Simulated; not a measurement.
# Lattice thermal conductivity of BAs from first principles

BAs (space group F4̄3m, No. 216); a = 4.732 Å. LDA force constants from the program, at the computed lattice constants; third-order terms from a 4 × 4 × 4 supercell, between atoms up to 5.3 Å apart, 23 × 23 × 23 phonon wavevectors.

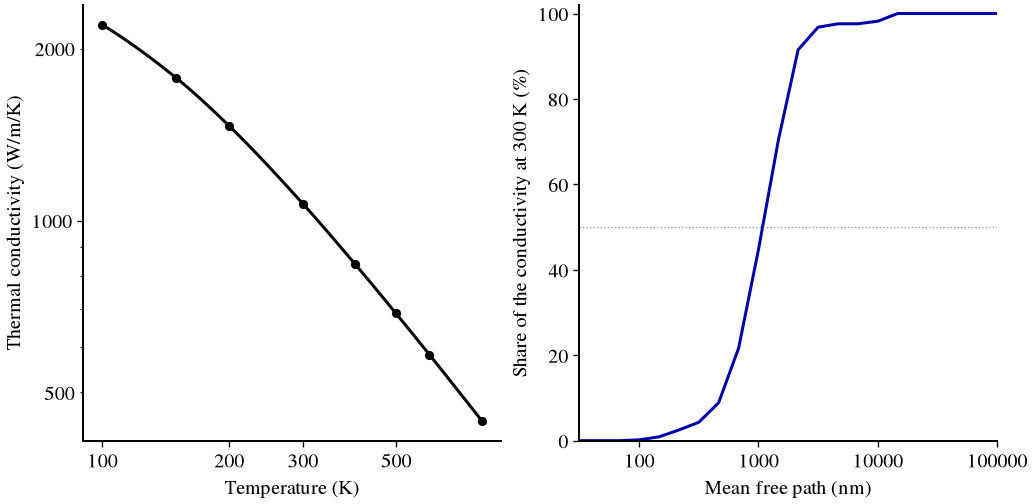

At 300 K the lattice conducts 1100 W/m/K. From 300 K up the conductivity falls as T to the power −0.89, near but not exactly 1/T. Half of the heat at 300 K is carried by phonons with mean free paths under 1100 nm. A film or grain of 1000 nm would therefore conduct clearly worse than the bulk. Steps at the longest paths come from the finite mesh of wavevectors. Three-phonon scattering and scattering by natural isotopes are included in the relaxation-time approximation, which counts normal processes as resistive and so tends to lie low. Four-phonon processes, which would lower the values (in BAs by a third or more), aren't included, nor are surfaces and defects, which limit real samples at low temperature.

Cost of the run (finite-displacement phonons and thermal conductivity, LDA, BAs, 2 atoms in the unit cell, k-mesh 8×8×8, cutoff 420 eV, supercell 4×4×4, third-order supercell 4×4×4, dense mesh 23×23×23): 5.4 min of wall time on 1 × NVIDIA GB200 with 18 threads of Arm Neoverse V2, shared host.
